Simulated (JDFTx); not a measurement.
System: C.

```cif
data_structure
_symmetry_space_group_name_H-M 'P 1'
_symmetry_Int_Tables_number 1
_cell_length_a 2.5221
_cell_length_b 2.5221
_cell_length_c 4.1186
_cell_angle_alpha 90.000
_cell_angle_beta 90.000
_cell_angle_gamma 120.000
_cell_volume 22.69
loop_
_atom_site_label
_atom_site_type_symbol
_atom_site_fract_x
_atom_site_fract_y
_atom_site_fract_z
_atom_site_occupancy
C1 C 0.66667 0.33333 0.93750 1
C2 C 0.33333 0.66667 0.43750 1
C3 C 0.66667 0.33333 0.56250 1
C4 C 0.33333 0.66667 0.06250 1
```

Space group P6₃/mmc.

The calculation used Kohn-Sham DFT of a periodic cell, r2SCAN, SG15-PBE-1.2 in JDFTx.

**What can the converged valence pseudo-density and electron localisation function tell about the bonding?**

C–C (1.54 Å): ρ at the midpoint is about 1.6 e/Å³; the ELF peaks at about 0.95 between the atoms; a covalent bond.

**Does the calculation give a band gap?**

It is gapped, with a Kohn–Sham gap of 3.6 eV on the k-point mesh (the band edges may lie off the mesh, which would make the gap smaller).

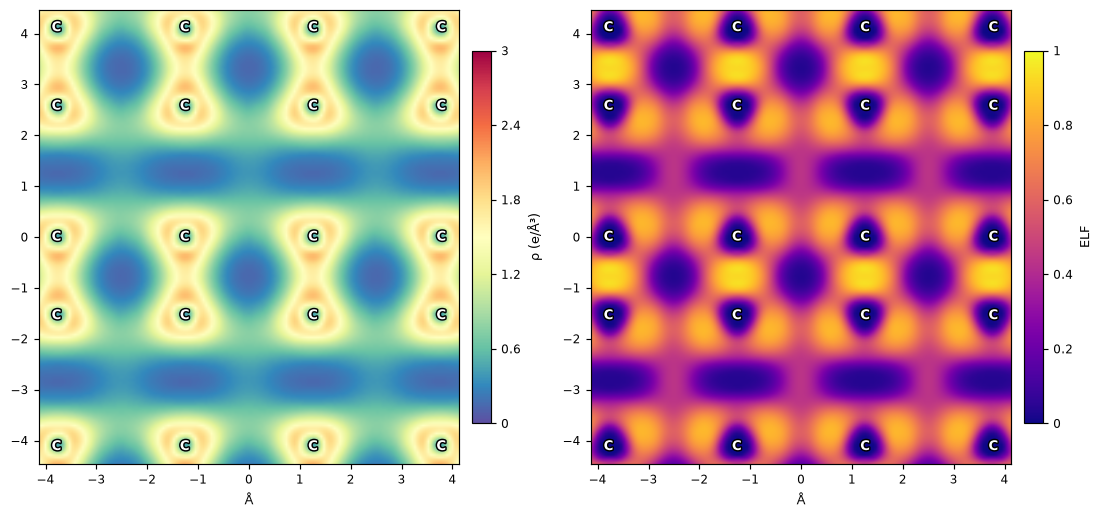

Computed valence pseudo-density and electron localisation function on the (010) plane of the conventional cell, in this order. Atoms just off the plane (C, 0.7 Å away) can leave unmarked features too.

Run time: the r2SCAN single point behind this (4 atoms in its input) took 5 min of wall time on one thread of Arm Neoverse V1. The command was `jdftx -c 1 -i C.in -o C.out`. The host was shared with other jobs, which can slow a run.
